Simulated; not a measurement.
**Energy of Ir along a strain of the cell**

System: Ir (2 atoms in the cell).
Method: DFT LDA, scalar-relativistic, plane waves, PAW, PAW set soft_1, no spin polarisation.

The 6 runs differ only in the geometry, by a strain of the cell at fixed fractional positions. Against run 4, the strain is εxx = η and εyy = η. The structure derives from a Materials Project entry.

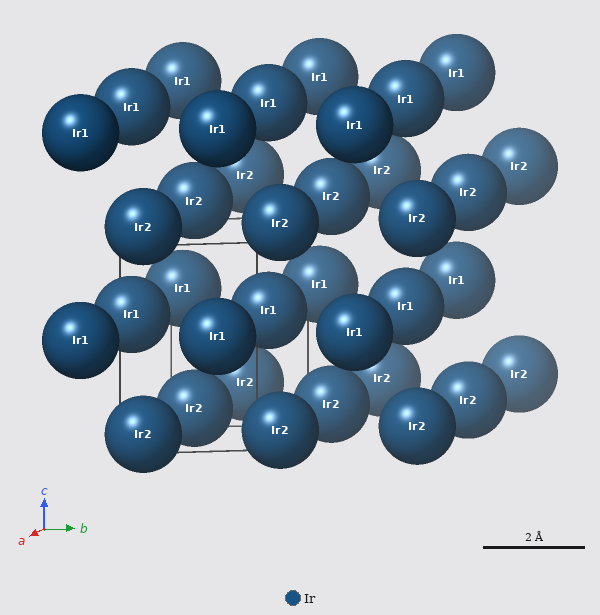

Figure 1. The structure of run 4 (spheres-only view of the cell of the calculation, repeated 3 × 3 × 2, seen slightly off an axis; atoms are numbered from 1 in the order of the input).

## Input of run 4
```yaml
crystal:
  lattice:
    - [2.7684, 0.0, 0.0]
    - [-1.3842, 2.3975047278, 0.0]
    - [0.0, 0.0, 4.24]
  atoms:
    - { symbol: Ir, position: [0.6666666667, 0.3333333333, 0.75] }
    - { symbol: Ir, position: [0.3333333333, 0.6666666667, 0.25] }
basis:
  ecutwfc: 420
kpoints:
  mp_grid: { grid: [18, 18, 10] }
hamiltonian:
  xc: lda
  pseudopotentials: { kind: paw, paw: { folder: soft_1 } }
scf:
  occupations: { method: gaussian, width: 0.15 }
output:
  forces: true
  stress: true
  eigenvalues: true
```

Command:
```bash
dft run input.yaml --threads 1 --pin off --max-ram 2048MiB --backend cpu --events-out ev --progress --plain --runs-dir out
```

Lattice vectors (Å) and fractional positions of run 4:
```
   2.768400    0.000000    0.000000
  -1.384200    2.397505    0.000000
   0.000000    0.000000    4.240000
Ir  0.666667  0.333333  0.750000
Ir  0.333333  0.666667  0.250000
```

Run 2 differs from it as follows:
```diff
-    - [2.7684, 0.0, 0.0]
-    - [-1.3842, 2.3975047278, 0.0]
+    - [2.6421, 0.0, 0.0]
+    - [-1.32105, 2.2881257193, 0.0]
```

## Results, with one run withheld

```csv
run,strain parameter η (%),"free energy per atom, from the lowest run given (meV)",pressure (GPa)
1,−9.1208,656.39,112.54
2,−4.5622,?,?
3,−2.2814,0.00,15.77
4,0.0000,2.22,−2.81
5,2.2793,72.81,−16.91
6,4.5586,194.75,−27.54
```

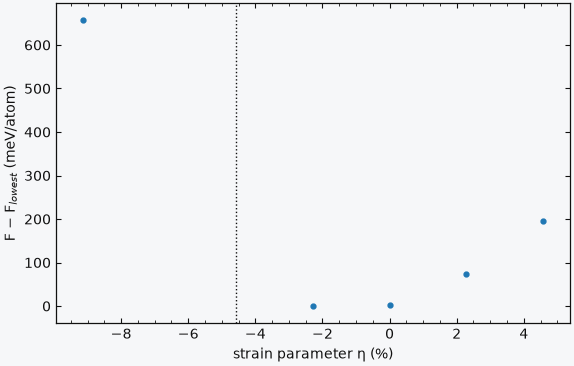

Figure 2. Free energy per atom of the runs given; the dotted line marks run 2.

Fit the runs given and predict run 2.

A cubic polynomial in the coordinate, fitted to the 5 runs given, misses them by at most 0.97 meV per atom. With x = η + 0.9129, it reads F = −8.961 + 4.3627 x + 7.7629 x² − 0.32219 x³ (meV per atom). At run 2 it gives 94.16 meV per atom, and the run itself gives 89.41. The fit has its minimum at η = −1.1891 %. So low a polynomial doesn't follow these energies more closely.

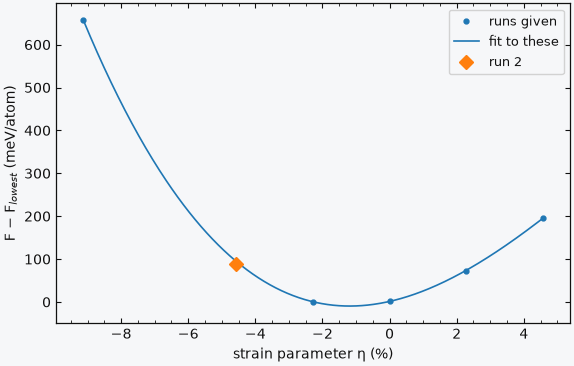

Figure 3. The fit and the withheld run.

## Output, shortened to warnings, some set-up lines, iterations and results (run 2)
```
Warning: [file] the record states the generating functional pbe (its physics header spells it `PBE`), which answers neither for hamiltonian.xc's functional nor for the lda family's — results may be inconsistent (PPs are generated against a specific XC)
Basis set: ecut = 420 eV, 525 PW (Γ)
Symmetry: 24 space group operations
k-points: 222 of 3240
Initial density: superposition of atomic densities (chi_scale 0.1, normalization cell)
[...]
SCF iter   1: F=—  HF=-23328.881509 eV  |F-HF|=—  |Δ(HF+E_count)|=         —  Δρ=4.58e-2  dr2=4.28e-1  ethr=3.10e-3  ⟨swp⟩=4.7  Hψ=18699  notcnv=0
SCF iter   2: F=—  HF=-23328.761397 eV  |F-HF|=—  |Δ(HF+E_count)|=   1.20e-1  Δρ=2.61e-2  dr2=1.34e-1  ethr=1.26e-3  ⟨swp⟩=1.9  Hψ=7132  notcnv=0  defer=24
SCF iter   3: F=—  HF=-23328.709138 eV  |F-HF|=—  |Δ(HF+E_count)|=   5.23e-2  Δρ=1.35e-3  dr2=1.63e-4  ethr=3.94e-4  ⟨swp⟩=2.0  Hψ=7403  notcnv=0  defer=24
SCF iter   4: F=—  HF=-23328.709431 eV  |F-HF|=—  |Δ(HF+E_count)|=   2.93e-4  Δρ=2.47e-4  dr2=1.32e-5  ethr=4.80e-7  ⟨swp⟩=2.1  Hψ=7831  notcnv=0  defer=24
SCF iter   5: F=—  HF=-23328.709423 eV  |F-HF|=—  |Δ(HF+E_count)|=   7.86e-6  Δρ=3.58e-5  dr2=1.22e-7  ethr=3.88e-8  ⟨swp⟩=2.2  Hψ=7300  notcnv=0  defer=24
SCF iter   6: F=-23328.709423 eV  HF=-23328.709423 eV  |F-HF|=3.67e-9  |Δ(HF+E_count)|=   1.39e-8  Δρ=6.65e-6  dr2=5.31e-9  ethr=2.94e-10  ⟨swp⟩=5.3  Hψ=18242  notcnv=0
SCF 1 converged in 6 iterations: F = -23328.709423 eV  dr2 = 5.31e-9
SCF converged after 6 iterations
Free energy (F): -23328.709423 eV
Harris-Foulkes:  -23328.709423 eV  (|F-HF|=3.67e-9)
Internal energy: -23328.689595 eV  (E = F + TS)
E sigma→0 (E₀):  -23328.699509 eV
Entropy (-TS):   -0.019829 eV (-9.914 meV/atom)
Fermi energy:    28.966191 eV
--- Per-component energies (eV) ---
  E_band       = -79.909720
  E_kinetic    = 1091.840463
  E_local      = -1984.333062  (includes V_loc(G=0)·N_el)
  E_nonlocal   = 395.409769
  E_hartree    = 755.235847
  E_xc         = -462.633901
  E_vxc        = -519.021694  (∫ρ·V_xc dr)
  E_paw        = -17989.381962  (= ΣΔE_a)
  E_vpaw       = -574.278972  (= ΣTr[D̂ρ^β])
  E_aug_tail   = 0.000660  (compensation charges beyond the density's cutoff)
  E_ewald      = -5135.650775
  E_core_change = 0.823366  (= ΣΔE_core)
  E_smearing   = -0.019829  (= −TS)
  E_closure    = -0.000000  (closes the sum)
  Σ components = -23328.709423   (vs F -23328.709423, Δ=0.00e0)
--- Forces (eV/Å), atoms counted from 1 ---
  atom   1  Ir     0.00000000    -0.00000000    -0.00000000
  atom   2  Ir     0.00000000     0.00000000     0.00000000
  max |Σ_I F_I| component: 9.25e-18 eV/Å
--- Stress (GPa, compression-positive) ---
       37.697739       0.000000      -0.000000
        0.000000      37.697739      -0.000000
       -0.000000      -0.000000      44.901984
  P = ⅓ Tr σ = 40.0992 GPa (400.992 kbar)
```

Warnings of the run: the PAW datasets were made with another functional. Spin–orbit coupling is left out, which matters for Ir.

Cost: 6 timed runs behind this (LDA single point; inputs of 2 atoms) took 8.9 to 11 s of wall time each (median 10 s), on one thread of Arm Neoverse N1. The hosts were shared, and the program was a development build.
